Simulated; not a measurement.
**GaSb (F-43m): a volume series of phonon spectra**

Wanted: mode Grüneisen parameters of GaSb and a free-energy fit over volumes.

Calculated with an electronic-structure code; DFT PBEsol, scalar-relativistic, plane waves, PAW; PAW set soft_1.

The database entry behind the starting cell differs from later determinations by our own check (about 0.4 % long), so it need not match the best structure at ambient conditions.

### Step 1. Starting point

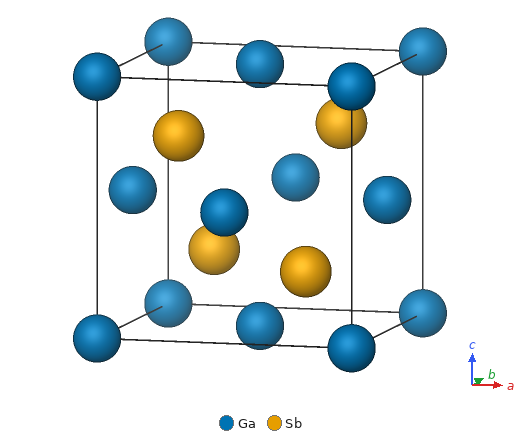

The cell as given, slightly off an axis (gallium blue, antimony orange). This picture shows the conventional cell, with its axes. Some periodic images of atoms are drawn too.

### Step 2. Probe on a coarse mesh

Before spending time, one coarse run tells the gap and the pressure of the starting cell.

The input, input.yaml:

```yaml
crystal:
  lattice:
    - [0.0, 3.059, 3.059]
    - [3.059, 0.0, 3.059]
    - [3.059, 3.059, 0.0]
  atoms:
    - { symbol: Ga, position: [0.0, 0.0, 0.0] }
    - { symbol: Sb, position: [0.25, 0.25, 0.25] }
kpoints:
  mp_grid: { grid: [6, 6, 6] }
hamiltonian:
  xc: pbesol
  pseudopotentials: { kind: paw, paw: { folder: soft_1 }, xc_functional: pbe }
scf:
  occupations: { method: gaussian, width: 0.1 }
  lower_state_search: "off"
output:
  forces: true
  stress: true
  eigenvalues: true
```

On the command line:

```sh
$ dft run input.yaml --threads 8 --pin off --max-ram 16384MiB --backend cpu --events-out ev --progress --plain --runs-dir out
```

Numbers of over 12 decimals in the logs are rounded to 6 here.

The log of the run:

```text
Engine: dft, aarch64-unknown-linux-gnu
Pseudopotentials: kind: paw
Pseudopotential: Ga, paw, valence charge 13, recommended cutoff 420 eV (normal), soft_1/Ga.paw
Pseudopotential: Sb, paw, valence charge 15, recommended cutoff 420 eV (normal), soft_1/Sb.paw
Functional definition: PBEsol
  exchange = pbesol_x
  correlation = pbesol_c
Crystal: 2 atoms, lattice volume = 57.249 Å³
Basis set: ecut = 420 eV, 1139 PW (Γ), exchange–correlation on 60×60×60 points (8 copies of the dense FFT grid, shifted against one another)
Bands: 18, of which v1, the nominal top of the filled ones, is band 14 counted from 1 (13 counted from 0)
Symmetry: 24 space group operations
Space group: F-43m (ITA 216), of the structure as read, at distance tolerance 3.9e-5 Å
k-points: 16 of 216 (time reversal used)
Non-local potential: Ga, projectors of the file, l = 0: 2, l = 1: 2, l = 2: 3, l = 3: 1
Non-local potential: Sb, projectors of the file, l = 0: 2, l = 1: 2, l = 2: 2, l = 3: 1
PAW form: soft (Blöchl's): semilocal exchange-correlation on the pseudo side does not see the compensation charge
PAW frozen core: Ga, regenerated for the run's functional, and the local potential with it (the file was generated under x = pbe(κ = 0.804, μ = 0.219515), c = pbe(β = 0.066725))
PAW frozen core: Sb, regenerated for the run's functional, and the local potential with it (the file was generated under x = pbe(κ = 0.804, μ = 0.219515), c = pbe(β = 0.066725))
PAW one-centre angular grid: Ga, 590 points (default); XC on 64 Gauss nodes
PAW one-centre angular grid: Sb, 590 points (default); XC on 64 Gauss nodes
Initial density: superposition of atomic densities (chi_scale 0.1, normalization cell, long waves kept (reshape's long-wave potential 0.00 eV rms))
Initial wavefunctions: pseudopotential atomic-orbital guess
Functional: x = pbesol(κ = 0.804, μ = 0.123457), c = pbesol(β = 0.046)
SCF iter   1: F=—  HF=-10151.669492 eV  |F-HF|=—  |Δ(HF+E_count)|=         —  Δρ=3.20e-2  dr2=4.17e-1  ethr=3.10e-3  ⟨swp⟩=5.9  Hψ=1556  notcnv=0
preconditioner: auto → none  [insulator: Δε(μ)=0.354 eV  Ē_g=14.711 eV  σ=0.100 eV  W_gap=0.68  n_scr=14 (ndim 8)  ℏωp=20.8 eV  f_vac=0.007  D(μ)=0.15/eV (n_scr^D=0)  ε∞_Penn≈3.0]
SCF iter   2: F=—  HF=-10151.592547 eV  |F-HF|=—  |Δ(HF+E_count)|=   7.69e-2  Δρ=1.45e-2  dr2=7.12e-2  ethr=1.49e-3  ⟨swp⟩=2.1  Hψ=481  notcnv=0
SCF iter   3: F=—  HF=-10151.591229 eV  |F-HF|=—  |Δ(HF+E_count)|=   1.32e-3  Δρ=5.20e-3  dr2=1.52e-2  ethr=2.54e-4  ⟨swp⟩=2.0  Hψ=496  notcnv=0
SCF iter   4: F=—  HF=-10151.584302 eV  |F-HF|=—  |Δ(HF+E_count)|=   6.93e-3  Δρ=8.27e-4  dr2=2.01e-4  ethr=5.41e-5  ⟨swp⟩=2.0  Hψ=495  notcnv=0
SCF iter   5: F=—  HF=-10151.584303 eV  |F-HF|=—  |Δ(HF+E_count)|=   4.17e-7  Δρ=3.64e-4  dr2=2.71e-5  ethr=7.18e-7  ⟨swp⟩=2.0  Hψ=438  notcnv=0
SCF iter   6: F=—  HF=-10151.584303 eV  |F-HF|=—  |Δ(HF+E_count)|=   6.77e-7  Δρ=3.29e-5  dr2=4.04e-7  ethr=9.68e-8  ⟨swp⟩=2.0  Hψ=494  notcnv=0
SCF iter   7: F=-10151.584303 eV  HF=-10151.584303 eV  |F-HF|=1.77e-8  |Δ(HF+E_count)|=   1.21e-7  Δρ=6.33e-6  dr2=1.96e-8  ethr=3.57e-10  ⟨swp⟩=6.9  Hψ=1524  notcnv=0
SCF 1 converged in 7 iterations: F = -10151.584303 eV  dr2 = 1.96e-8
  greatest PAW one-centre occupation: 0.996 electrons in one spin orbital (limit 2), on the Sb atom at site 1 (counted from 0), in its partial waves of l = 2
SCF converged after 7 iterations
Free energy (F): -10151.584303 eV
Harris-Foulkes:  -10151.584303 eV  (|F-HF|=1.77e-8)
Internal energy: -10151.583476 eV  (E = F + TS)
E sigma→0 (E₀):  -10151.583890 eV
Entropy (-TS):   -0.000827 eV (-0.414 meV/atom)
Fermi energy:    7.728508 eV
--- Per-component energies (eV) ---
  E_band       = -261.081714
  E_kinetic    = 275.770458
  E_local      = -3381.978778  (includes V_loc(G=0)·N_el)
  E_nonlocal   = 299.824254
  E_hartree    = 1728.828702
  E_xc         = -160.310039
  E_vxc        = -145.993549  (∫ρ·V_xc dr)
  E_paw        = -6420.993683  (= ΣΔE_a)
  E_vpaw       = -766.355783  (= ΣTr[D̂ρ^β])
  E_aug_tail   = -0.000086  (compensation charges beyond the density's cutoff)
  E_ewald      = -2493.919138
  E_core_change = 1.194834  (= ΣΔE_core)
  E_smearing   = -0.000827  (= −TS)
  E_closure    = 0.000000  (closes the sum)
  Σ components = -10151.584303   (vs F -10151.584303, Δ=0.00e0)
--- Forces (eV/Å), atoms counted from 1 ---
  atom   1  Ga     0.00000000     0.00000000     0.00000000
  atom   2  Sb    -0.00000000     0.00000000    -0.00000000
  max |Σ_I F_I| component: 2.20e-16 eV/Å
--- Stress (GPa, compression-positive) ---
       -0.072367      -0.000000      -0.000000
        0.000000      -0.072367       0.000000
       -0.000000       0.000000      -0.072367
  P = ⅓ Tr σ = -0.0724 GPa (-0.724 kbar)
--- Band table (eV; the first three rows and the last of 16) ---
  k-point 0: bands = [... 10 lower, -3.8185, 7.6662, 7.6852, 7.6852, 7.6852, 10.4501, 10.4501, 10.4501]
  k-point 1: bands = [... 10 lower, -3.5361, 4.9610, 7.2818, 7.2818, 8.6562, 10.9933, 10.9933, 11.5911]
  k-point 2: bands = [... 10 lower, -2.7832, 2.4911, 6.7386, 6.7386, 8.2255, 11.4359, 11.4359, 14.0470]
  k-point 15: bands = [... 10 lower, -1.3357, 0.9710, 4.4824, 4.6563, 10.2075, 10.4495, 13.7307, 13.7663]
```

Run time: 0.97 s. Hardware: 8 threads of Arm Neoverse V2, shared host; peak memory 0.36 GiB.

This step gave:

```yaml
pressure: -0.07237 GPa
volume_per_atom: 28.62 Å³/atom
gap_on_the_k_mesh: 0 eV
```

The start is under -0.072 GPa at this level and looks like a metal on this mesh.

### Step 3. Finding the static equilibrium

Phonons are second derivatives about a minimum, so cell and atoms are relaxed first, inside the symmetry of the start.

Changes to input.yaml since step 2:

```diff
@@ -9,3 +9,3 @@
 kpoints:
-  mp_grid: { grid: [6, 6, 6] }
+  mp_grid: { grid: [12, 12, 12] }
 hamiltonian:
@@ -20 +20,6 @@
   eigenvalues: true
+relax:
+  adjacent_minimum: "off"
+  f_tol: 0.005
+  max_steps: 80
+  cell: { stress_tol: 0.05 }
```

The log of the run:

```text
[...]
Crystal: 2 atoms, lattice volume = 57.249 Å³
Basis set: ecut = 420 eV, 1139 PW (Γ), exchange–correlation on 60×60×60 points (8 copies of the dense FFT grid, shifted against one another)
Bands: 18, of which v1, the nominal top of the filled ones, is band 14 counted from 1 (13 counted from 0)
Symmetry: 24 space group operations
[...]
k-points: 72 of 1728 (time reversal used)
[...]
SCF iter   1: F=—  HF=-10151.700735 eV  |F-HF|=—  |Δ(HF+E_count)|=         —  Δρ=3.16e-2  dr2=4.08e-1  ethr=3.10e-3  ⟨swp⟩=6.0  Hψ=7001  notcnv=0
[...]
SCF iter   7: F=-10151.616705 eV  HF=-10151.616705 eV  |F-HF|=1.71e-8  |Δ(HF+E_count)|=   8.55e-8  Δρ=6.22e-6  dr2=1.86e-8  ethr=3.57e-10  ⟨swp⟩=7.0  Hψ=6812  notcnv=0
SCF 1 converged in 7 iterations: F = -10151.616705 eV  dr2 = 1.86e-8
[...]
relax step   1: F+E_penalty+E_count = -10151.61670530 eV  Δ(F+E_penalty+E_count) = +0.000e0 eV  max|allowed force component| = 1.111e-16 eV/Å  Δτ_max = 0.0000 Å  P = -0.157 GPa  Ω = 57.249 Å³  (7 SCF iters, dr2 threshold 1.00e-7 eV, accepted)
Crystal: 2 atoms, lattice volume = 57.018 Å³
[...]
iter 1 solved again at ethr=7.27e-8 eV; its pass at ethr=3.10e-3 eV (dr2=2.04e-5 eV) is discarded
[...]
SCF iter   4: F=-10151.616812 eV  HF=-10151.616812 eV  |F-HF|=7.13e-9  |Δ(HF+E_count)|=   2.19e-7  Δρ=5.71e-6  dr2=1.13e-8  ethr=2.19e-10  ⟨swp⟩=4.1  Hψ=5878  notcnv=0
SCF 2 converged in 4 iterations: F = -10151.616812 eV  dr2 = 1.13e-8
relax step   2: F+E_penalty+E_count = -10151.61681216 eV  Δ(F+E_penalty+E_count) = -1.069e-4 eV  max|allowed force component| = 2.550e-17 eV/Å  Δτ_max = 0.0000 Å  P = +0.049 GPa  Ω = 57.018 Å³  energy of the carried Pulay correction = +2.864e-5 eV  (4 SCF iters, dr2 threshold 6.14e-8 eV, accepted)
[...]
SCF iter   1: F=—  HF=-10151.616782 eV  |F-HF|=—  |Δ(HF+E_count)|=         —  Δρ=6.87e-6  dr2=1.59e-8  ethr=4.19e-7  ⟨swp⟩=3.0  Hψ=10419  notcnv=0
eigensolver tolerance schedule: the retry pair's looser diagonalisation over-reported the residual by 7373.77 of it (diagonalisation noise at 291.33 of the residual, at the tolerance the schedule requests for it); recorded, not acted on — ethr = c·dr2/N_el stays at c = 1.0e-1
[...]
SCF iter   2: F=—  HF=-10151.616781 eV  |F-HF|=—  |Δ(HF+E_count)|=   9.13e-7  Δρ=4.94e-6  dr2=6.74e-9  ethr=5.68e-11  ⟨swp⟩=3.0  Hψ=2836  notcnv=0
[...]
SCF iter   5: F=-10151.616781 eV  HF=-10151.616781 eV  |F-HF|=7.28e-12  |Δ(HF+E_count)|=  2.55e-11  Δρ=1.76e-7  dr2=1.40e-11  ethr=1.00e-12  ⟨swp⟩=4.1  Hψ=6553  notcnv=0
SCF 3 converged in 5 iterations: F = -10151.616781 eV  dr2 = 1.40e-11
relax step   3: F+E_penalty+E_count = -10151.61678082 eV  Δ(F+E_penalty+E_count) = +3.134e-5 eV  max|allowed force component| = 3.493e-17 eV/Å  Δτ_max = 0.0000 Å  P = +0.049 GPa  Ω = 57.018 Å³  stress off target by 4.94e-2 GPa  SCF on the basis re-selected at this cell (its energy is not comparable with the rows above)  (5 SCF iters)
basis re-selected at this cell: Δ(F+E_penalty+E_count) = +3.134e-5 eV, ΔP = -0.000 GPa vs the last step (what re-selecting the basis moved, of the pressure what is left beyond the Pulay correction that the steps carried, after the strain that the cell walked since its last selection, with what the two solves' SCF thresholds leave and, on support functions, any second-order correction that the steps lacked; it is no m [...]
SCF converged after 5 iterations
Free energy (F): -10151.616781 eV
[...]
Internal energy: -10151.616653 eV  (E = F + TS)
E sigma→0 (E₀):  -10151.616717 eV
Entropy (-TS):   -0.000127 eV (-0.064 meV/atom)
Fermi energy:    7.787809 eV
[...]
--- Stress (GPa, compression-positive) ---
        0.049354      -0.000000      -0.000000
       -0.000000       0.049354       0.000000
        0.000000       0.000000       0.049354
  P = ⅓ Tr σ = 0.0494 GPa (0.494 kbar)
--- Band table (eV; the first three rows and the last of 72) ---
  k-point 0: bands = [... 10 lower, -3.8019, 7.7295, 7.7295, 7.7295, 7.7410, 10.4990, 10.4990, 10.4990]
  k-point 1: bands = [... 10 lower, -3.7299, 6.4086, 7.6050, 7.6050, 8.6140, 10.6700, 10.6700, 10.7464]
  k-point 2: bands = [... 10 lower, -3.5181, 5.0066, 7.3241, 7.3241, 8.7159, 11.0444, 11.0444, 11.6496]
  k-point 71: bands = [... 10 lower, -1.2935, 1.0391, 4.3418, 4.5637, 11.4090, 11.9846, 12.1152, 12.4390]
--- Relaxed structure (2 steps of the walk, 2 accepted, 1 SCFs on fresh bases) ---
  F+E_penalty+E_count = -10151.61678082 eV   max|allowed force component| = 3.493e-17 eV/Å   (the final SCF, on the basis selected at the relaxed cell)
  cell:  # Å, volume = 57.0179 Å³
    - [0, 3.054877, 3.054877]
    - [3.054877, 0, 3.054877]
    - [3.054877, 3.054877, 0]
  atoms:
    - { symbol: Ga, position: [0, 0, 0] }
    - { symbol: Sb, position: [0.25, 0.25, 0.25] }
```

Elapsed: 3.3 s, on 8 threads; peak memory 0.48 GiB.

Relaxation path:

| step | energy less that of the first step (eV) | largest force component (eV/Å) | pressure (GPa) | volume (Å³) |
| --- | --- | --- | --- | --- |
| 1 | 0.0000 | 0.0000 | -0.16 | 57.25 |
| 2 | -0.0001 | 0.0000 | 0.05 | 57.02 |
| 3* | -0.0001 | 0.0000 | 0.05 | 57.02 |

Relaxation steps marked * repeat the geometry before them on a plane-wave basis chosen anew for their cell, so energy and pressure can jump there.

The run keeps the 24 symmetry operations that it works with, so distortions that break them were not tested.

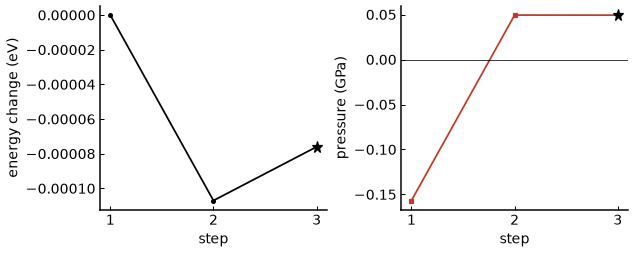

Energy and pressure along the relaxation. Stars mark steps on a basis chosen anew.

| conventional cell, symmetrised | before | after | change |
| --- | --- | --- | --- |
| a (Å) | 6.118 | 6.110 | -0.1 % |
| b (Å) | 6.118 | 6.110 | -0.1 % |
| c (Å) | 6.118 | 6.110 | -0.1 % |
| volume (Å³/atom) | 28.62 | 28.51 | -0.4 % |

Final coordinates:

```xyz
2
Lattice="0.0000 3.0549 3.0549 3.0549 0.0000 3.0549 3.0549 3.0549 0.0000" Properties=species:S:1:pos:R:3 pbc="T T T"
Ga    0.0000    0.0000    0.0000
Sb    1.5274    1.5274    1.5274
```

Numbers from this step:

- pressure: 0.04935 GPa
- volume per atom: 28.51 Å³/atom

The cell shrank by 0.4 % in volume.

### Step 4. Tight relaxation

The thresholds are tightened for a last relaxation ahead of the phonons, and where mesh or smearing change with them the cell follows.

input.yaml, the sections that differ from step 3:

```yaml
crystal:
  lattice:
    - [0.0, 3.0548771171, 3.0548771171]
    - [3.0548771171, 0.0, 3.0548771171]
    - [3.0548771171, 3.0548771171, 0.0]
  atoms:
    - { symbol: Ga, position: [0.0, 0.0, 0.0] }
    - { symbol: Sb, position: [0.25, 0.25, 0.25] }
scf:
  occupations: { method: methfessel_paxton, width: 0.2 }
  lower_state_search: "off"
relax:
  adjacent_minimum: "off"
  f_tol: 0.001
  max_steps: 60
  cell: { stress_tol: 0.01 }
# kpoints, hamiltonian, output: as in step 3
```

The log of the run:

```text
[...]
Crystal: 2 atoms, lattice volume = 57.018 Å³
Basis set: ecut = 420 eV, 1139 PW (Γ), exchange–correlation on 60×60×60 points (8 copies of the dense FFT grid, shifted against one another)
Bands: 18, of which v1, the nominal top of the filled ones, is band 14 counted from 1 (13 counted from 0)
Symmetry: 24 space group operations
[...]
k-points: 72 of 1728 (time reversal used)
[...]
k-point 71: bands = [... 10 lower, -1.3025, 1.0313, 4.3344, 4.5562, 11.3944, 11.9728, 12.1016, 12.4276]
--- Relaxed structure (3 steps of the walk, 3 accepted, 1 SCFs on fresh bases) ---
[...]
cell:  # Å, volume = 57.0678 Å³
    - [0, 3.055768, 3.055768]
    - [3.055768, 0, 3.055768]
    - [3.055768, 3.055768, 0]
  atoms:
    - { symbol: Ga, position: [0, 0, 0] }
    - { symbol: Sb, position: [0.25, 0.25, 0.25] }
[key lines of the parts left out:]
SCF converged after 6 iterations
Free energy (F): -10151.616557 eV
Fermi energy:    7.765759 eV
P = ⅓ Tr σ = -0.0001 GPa (-0.001 kbar)
```

The job ended after 4.2 s (8 threads; peak memory 0.49 GiB; 29 s of CPU time).

Little changed from the start: no atom moved by 0.005 Å and no cell edge by 0.1 %.

This step gave:

- pressure: -8.70e-5 GPa
- volume per atom: 28.53 Å³/atom

The residual pressure is -8.7e-5 GPa, small enough for phonons.

(Continued in part 2 of 3.)

[Logs are printed without paths, hosts, clocks, repeated set-up lines and the standing remarks that a program may print on its own settings, such as how far it seeks lower states.]

[Hosts, paths, dates, database ids (printed as entryN), source tags and the programs' standing remarks are cut or masked in the printed files.]

[A step with changed settings may run another functional than the one named; its input shows which.]

[Pressures of single members of a volume series are the stress at the run's cutoff; with an incomplete basis they can lie off −dE/dV of the same runs, and they are not shown converged.]
